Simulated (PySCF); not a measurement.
**Run report: PHF4, energy and gradient calculation**

System: PHF4, SMILES F[PH](F)(F)F.
Method: PBE0/def2-SVP, RKS (PySCF 2.14.0).

The geometry comes from this level: GFN2-xTB. Figures and captions count atoms from 1; the log counts them from 0 in places.

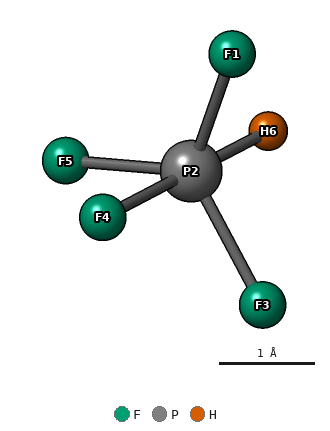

**Figure 1.** The structure (ball-and-stick view, seen at a tilt; atoms are numbered from 1 in the order of the input).

**Input file (run.py)**
```python
from pyscf import gto, dft

system = gto.Mole()
system.atom = 'mol.xyz'
system.basis = 'def2-svp'
system.max_memory = 1860
system.verbose = 4
system.build()

mf = dft.RKS(system, xc='pbe0')
mf.grids.level = 5
mf.conv_tol = 1e-10
mf.kernel()
if not mf.converged:
    mf = mf.newton().run(mf.mo_coeff, mf.mo_occ)

energy = mf.e_tot
print('E = %.10f Eh' % energy)
grad = mf.nuc_grad_method().kernel()
mf.analyze()
```

**File mol.xyz**
```
6

F     -1.204360    -0.809000     0.676720
P      0.020810     0.021280     0.065360
F      1.429870    -0.682640    -0.217420
F     -0.444930    -0.494460    -1.375400
F     -0.222440     1.510330    -0.459430
H      0.421050     0.454480     1.310160
```

Machine: 1 thread of Intel Xeon @ 2.70GHz, 189 GiB of memory available, shared host.

Run as:
```bash
OMP_NUM_THREADS=1 python run.py
```

**The program's output**
```
PySCF version 2.14.0

[INPUT] num. atoms = 6
[INPUT] num. electrons = 52
[INPUT] charge = 0
[INPUT] spin (= nelec alpha-beta = 2S) = 0
[INPUT] symmetry False subgroup None
[INPUT] Mole.unit = angstrom
[INPUT] Symbol           X                Y                Z      unit          X                Y                Z       unit  Magmom
[INPUT]  1 F     -1.204360000000  -0.809000000000   0.676720000000 AA   -2.275910555381  -1.528788434773   1.278815463016 Bohr   0.0
[INPUT]  2 P      0.020810000000   0.021280000000   0.065360000000 AA    0.039325200652   0.040213371931   0.123512499502 Bohr   0.0
[INPUT]  3 F      1.429870000000  -0.682640000000  -0.217420000000 AA    2.702062693732  -1.290002641673  -0.410864254003 Bohr   0.0
[INPUT]  4 F     -0.444930000000  -0.494460000000  -1.375400000000 AA   -0.840795844603  -0.934393979552  -2.599129311727 Bohr   0.0
[INPUT]  5 F     -0.222440000000   1.510330000000  -0.459430000000 AA   -0.420350679148   2.854110057714  -0.868196873409 Bohr   0.0
[INPUT]  6 H      0.421050000000   0.454480000000   1.310160000000 AA    0.795669184748   0.858842729092   2.475843579360 Bohr   0.0

nuclear repulsion = 297.200554716575
number of shells = 35
number of NR pGTOs = 139
number of NR cGTOs = 79
basis = def2-svp
ecp = {}

******** <class 'pyscf.dft.rks.RKS'> ********
method = RKS
initial guess = minao
damping factor = 0
level_shift factor = 0
DIIS = <class 'pyscf.scf.diis.CDIIS'>
diis_start_cycle = 1
diis_space = 8
diis_damp = 0
SCF conv_tol = 1e-10
SCF conv_tol_grad = None
SCF max_cycles = 50
direct_scf = True
direct_scf_tol = 1e-13
XC library pyscf.dft.libxc version 7.0.0
    S. Lehtola, C. Steigemann, M. J.T. Oliveira, and M. A.L. Marques.,  SoftwareX 7, 1–5 (2018)
XC functionals = pbe0
radial grids:
    Treutler-Ahlrichs [JCP 102, 346 (1995); DOI:10.1063/1.469408] (M4) radial grids

becke partition: Becke, JCP 88, 2547 (1988); DOI:10.1063/1.454033
pruning grids: <function nwchem_prune>
grids dens level: 5
symmetrized grids: False
atomic radii adjust function: <function treutler_atomic_radii_adjust>
small_rho_cutoff = 0
Set gradient conv threshold to 1e-05
Initial guess from minao.
tot grids = 242640
init E= -741.118586251415
  HOMO = -0.410377967485513  LUMO = -0.00231069663931471  gap/eV = 11.10408
cycle= 1 E= -740.302843375782  delta_E= 0.816  |g|= 0.994  |ddm|= 2.55
  HOMO = -0.328864274230914  LUMO = -0.00139657800992676  gap/eV = 8.91085
cycle= 2 E= -740.133028624521  delta_E= 0.17  |g|= 1.44  |ddm|= 1.71
  HOMO = -0.407811077259464  LUMO = 0.0228833554817762  gap/eV = 11.71979
cycle= 3 E= -740.474298880455  delta_E= -0.341  |g|= 0.0594  |ddm|= 0.996
  HOMO = -0.402737158267211  LUMO = 0.0271627434845709  gap/eV = 11.69817
cycle= 4 E= -740.474590477977  delta_E= -0.000292  |g|= 0.0425  |ddm|= 0.0641
  HOMO = -0.4043458594335  LUMO = 0.0272609003468056  gap/eV = 11.74462
cycle= 5 E= -740.474872998816  delta_E= -0.000283  |g|= 0.00423  |ddm|= 0.0266
  HOMO = -0.404536403242673  LUMO = 0.0269145715185011  gap/eV = 11.74038
cycle= 6 E= -740.474875841646  delta_E= -2.84e-06  |g|= 0.000516  |ddm|= 0.00363
  HOMO = -0.404427447952572  LUMO = 0.0270446668807773  gap/eV = 11.74095
cycle= 7 E= -740.474875907761  delta_E= -6.61e-08  |g|= 0.000114  |ddm|= 0.000774
  HOMO = -0.404444958001659  LUMO = 0.0270291127706228  gap/eV = 11.74101
cycle= 8 E= -740.474875909847  delta_E= -2.09e-09  |g|= 6.39e-05  |ddm|= 0.000124
  HOMO = -0.404446490369485  LUMO = 0.0270271255540555  gap/eV = 11.74100
cycle= 9 E= -740.474875910499  delta_E= -6.51e-10  |g|= 9.73e-06  |ddm|= 4.4e-05
  HOMO = -0.404446398946192  LUMO = 0.027027006735195  gap/eV = 11.74099
cycle= 10 E= -740.474875910516  delta_E= -1.77e-11  |g|= 5.59e-07  |ddm|= 7.43e-06
  HOMO = -0.404446339171526  LUMO = 0.0270270769744356  gap/eV = 11.74099
```

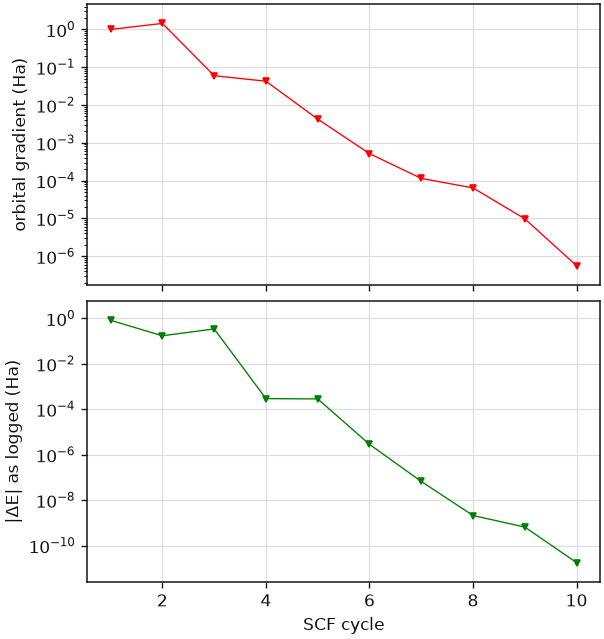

**Figure 2.** Convergence of the self-consistent field: orbital gradient and size of the energy change against the SCF cycle. The residual falls almost steadily, with no more than small rises.

```
Extra cycle  E= -740.474875910516  delta_E= 2.27e-13  |g|= 3.61e-07  |ddm|= 7.62e-07
converged SCF energy = -740.474875910516
E = -740.4748759105 Eh

******** <class 'pyscf.grad.rks.Gradients'> for <class 'pyscf.dft.rks.RKS'> ********
unit = Eh/Bohr
grid_response = False
--------------- RKS gradients ---------------
         x                y                z
0 F    -0.0092816720    -0.0072559321    -0.0063425288
1 P     0.0108962583     0.0123205167     0.0332445812
2 F     0.0037809172    -0.0063656654    -0.0108026979
3 F     0.0020171133     0.0021914969     0.0062661804
4 F    -0.0038979235     0.0029237014    -0.0114035749
5 H    -0.0035272541    -0.0037994018    -0.0109591970
----------------------------------------------
**** SCF Summaries ****
Total Energy =                        -740.474875910516175
Nuclear Repulsion Energy =             297.200554716574970
One-electron Energy =                -1619.998736017969577
Two-electron Energy =                  582.323305390878431
Two-electron Coulomb Energy =          647.455761947810743
DFT Exchange-Correlation Energy =      -65.132456556932340
HOMO-LUMO gap [eV] =                    11.740989684115851
**** MO energy ****
MO #1   energy= -77.4519391133371  occ= 2
MO #2   energy= -24.816037533709   occ= 2
MO #3   energy= -24.8151377986609  occ= 2
MO #4   energy= -24.814824280609   occ= 2
MO #5   energy= -24.7743271977878  occ= 2
MO #6   energy= -6.83202426040588  occ= 2
MO #7   energy= -4.97603138335224  occ= 2
MO #8   energy= -4.97592421223503  occ= 2
MO #9   energy= -4.96918156007161  occ= 2
MO #10  energy= -1.30296719515777  occ= 2
MO #11  energy= -1.25065576036665  occ= 2
MO #12  energy= -1.25000303719609  occ= 2
MO #13  energy= -1.20183895128578  occ= 2
MO #14  energy= -0.724515114481504 occ= 2
MO #15  energy= -0.597368768852258 occ= 2
MO #16  energy= -0.597313951529461 occ= 2
MO #17  energy= -0.596728377531102 occ= 2
MO #18  energy= -0.51337796851037  occ= 2
MO #19  energy= -0.513357660457031 occ= 2
MO #20  energy= -0.504851536734585 occ= 2
MO #21  energy= -0.503549617911561 occ= 2
MO #22  energy= -0.470787108827005 occ= 2
MO #23  energy= -0.468050719546632 occ= 2
MO #24  energy= -0.421202854204103 occ= 2
MO #25  energy= -0.420327370814193 occ= 2
MO #26  energy= -0.404446339171526 occ= 2
MO #27  energy= 0.0270270769744356 occ= 0
MO #28  energy= 0.0593948563064353 occ= 0
MO #29  energy= 0.0651137771328609 occ= 0
MO #30  energy= 0.153451921171754  occ= 0
MO #31  energy= 0.281536088734166  occ= 0
MO #32  energy= 0.450333541523329  occ= 0
MO #33  energy= 0.450490294174727  occ= 0
MO #34  energy= 0.475380570506474  occ= 0
MO #35  energy= 0.524541033475037  occ= 0
MO #36  energy= 0.525065762746214  occ= 0
MO #37  energy= 0.620186229844113  occ= 0
MO #38  energy= 0.753125434772092  occ= 0
MO #39  energy= 0.761858568613496  occ= 0
MO #40  energy= 0.988495608582586  occ= 0
MO #41  energy= 1.09589407676112   occ= 0
MO #42  energy= 1.09719775457234   occ= 0
MO #43  energy= 1.16495860478468   occ= 0
MO #44  energy= 1.16609284408789   occ= 0
MO #45  energy= 1.17377155690761   occ= 0
MO #46  energy= 1.17994152393836   occ= 0
MO #47  energy= 1.20877989074845   occ= 0
MO #48  energy= 1.21401811340905   occ= 0
MO #49  energy= 1.21659640691517   occ= 0
MO #50  energy= 1.40129253692465   occ= 0
MO #51  energy= 1.40512113652243   occ= 0
MO #52  energy= 1.47230806386057   occ= 0
MO #53  energy= 1.52059805895842   occ= 0
MO #54  energy= 1.52280577989728   occ= 0
MO #55  energy= 1.73525470974561   occ= 0
MO #56  energy= 1.80070506030366   occ= 0
MO #57  energy= 1.8140306084733    occ= 0
MO #58  energy= 1.88832661348219   occ= 0
MO #59  energy= 2.19004383833955   occ= 0
MO #60  energy= 2.9745530135558    occ= 0
MO #61  energy= 3.01737327397714   occ= 0
MO #62  energy= 3.0181164817107    occ= 0
MO #63  energy= 3.02538473922948   occ= 0
MO #64  energy= 3.02557523842331   occ= 0
MO #65  energy= 3.02617389971301   occ= 0
MO #66  energy= 3.03600810913195   occ= 0
MO #67  energy= 3.03721345425887   occ= 0
MO #68  energy= 3.05179965881707   occ= 0
MO #69  energy= 3.07579182323129   occ= 0
MO #70  energy= 3.07630765329419   occ= 0
MO #71  energy= 3.14135593767463   occ= 0
MO #72  energy= 3.14946666361794   occ= 0
MO #73  energy= 3.15519471110492   occ= 0
MO #74  energy= 3.25866689306239   occ= 0
MO #75  energy= 3.2609388165673    occ= 0
MO #76  energy= 3.33939525896533   occ= 0
MO #77  energy= 3.58002452597748   occ= 0
MO #78  energy= 3.58747252199614   occ= 0
MO #79  energy= 3.67196382332656   occ= 0
 ** Mulliken pop on meta-lowdin orthogonal AOs  **
 ** Mulliken pop  **
pop of  0 F 1s            1.99996
pop of  0 F 2s            1.86522
pop of  0 F 3s            0.00438
pop of  0 F 2px           1.77466
pop of  0 F 2py           1.84313
pop of  0 F 2pz           1.92078
pop of  0 F 3px           0.00064
pop of  0 F 3py           0.00062
pop of  0 F 3pz           0.00117
pop of  0 F 3dxy          0.00188
pop of  0 F 3dyz          0.00076
pop of  0 F 3dz^2         0.00074
pop of  0 F 3dxz          0.00139
pop of  0 F 3dx2-y2       0.00127
pop of  1 P 1s            1.99988
pop of  1 P 2s            1.98540
pop of  1 P 3s            1.05017
pop of  1 P 4s            0.02616
pop of  1 P 2px           1.99985
pop of  1 P 2py           1.99985
pop of  1 P 2pz           1.99988
pop of  1 P 3px           0.60441
pop of  1 P 3py           0.60685
pop of  1 P 3pz           0.79397
pop of  1 P 4px           0.02369
pop of  1 P 4py           0.02349
pop of  1 P 4pz           0.02628
pop of  1 P 3dxy          0.02413
pop of  1 P 3dyz          0.02559
pop of  1 P 3dz^2         0.03043
pop of  1 P 3dxz          0.02596
pop of  1 P 3dx2-y2       0.02532
pop of  2 F 1s            1.99996
pop of  2 F 2s            1.86484
pop of  2 F 3s            0.00437
pop of  2 F 2px           1.73602
pop of  2 F 2py           1.85909
pop of  2 F 2pz           1.94362
pop of  2 F 3px           0.00053
pop of  2 F 3py           0.00061
pop of  2 F 3pz           0.00129
pop of  2 F 3dxy          0.00204
pop of  2 F 3dyz          0.00032
pop of  2 F 3dz^2         0.00090
pop of  2 F 3dxz          0.00112
pop of  2 F 3dx2-y2       0.00169
pop of  3 F 1s            1.99996
pop of  3 F 2s            1.85446
pop of  3 F 3s            0.00444
pop of  3 F 2px           1.92085
pop of  3 F 2py           1.91490
pop of  3 F 2pz           1.72988
pop of  3 F 3px           0.00118
pop of  3 F 3py           0.00115
pop of  3 F 3pz           0.00056
pop of  3 F 3dxy          0.00032
pop of  3 F 3dyz          0.00170
pop of  3 F 3dz^2         0.00254
pop of  3 F 3dxz          0.00157
pop of  3 F 3dx2-y2       0.00025
pop of  4 F 1s            1.99996
pop of  4 F 2s            1.86373
pop of  4 F 3s            0.00435
pop of  4 F 2px           1.89355
pop of  4 F 2py           1.71895
pop of  4 F 2pz           1.92667
pop of  4 F 3px           0.00057
pop of  4 F 3py           0.00053
pop of  4 F 3pz           0.00133
pop of  4 F 3dxy          0.00128
pop of  4 F 3dyz          0.00173
pop of  4 F 3dz^2         0.00082
pop of  4 F 3dxz          0.00021
pop of  4 F 3dx2-y2       0.00209
pop of  5 H 1s            1.02486
pop of  5 H 2s            0.01271
pop of  5 H 2px           0.00132
pop of  5 H 2py           0.00140
pop of  5 H 2pz           0.00584
 ** Mulliken atomic charges  **
charge of    0F =     -0.41661
charge of    1P =      1.72869
charge of    2F =     -0.41640
charge of    3F =     -0.43379
charge of    4F =     -0.41578
charge of    5H =     -0.04612
Dipole moment(X, Y, Z, Debye):  0.57640,  0.62176,  1.79100
```

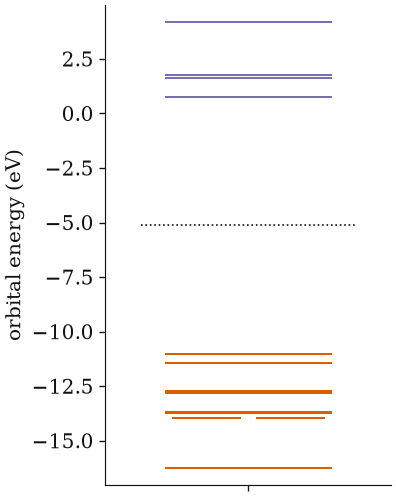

**Figure 3.** Orbital energies near the frontier; the dotted line parts filled from empty levels, and levels within 0.02 eV of each other stand side by side. Highest filled −11.01 eV, lowest empty 0.74 eV, 11.75 eV apart.

**Key numbers**

| quantity | value |
| --- | --- |
| outcome | converged |
| total energy | −740.474876 hartree |
| basis functions | 79 |
| largest force | 1.907 eV/Å |
| HOMO | −11.01 eV |
| LUMO | 0.74 eV |
| dipole moment | 1.98 D |
| wall time | 35 s |
| peak memory | 0.77 GiB |
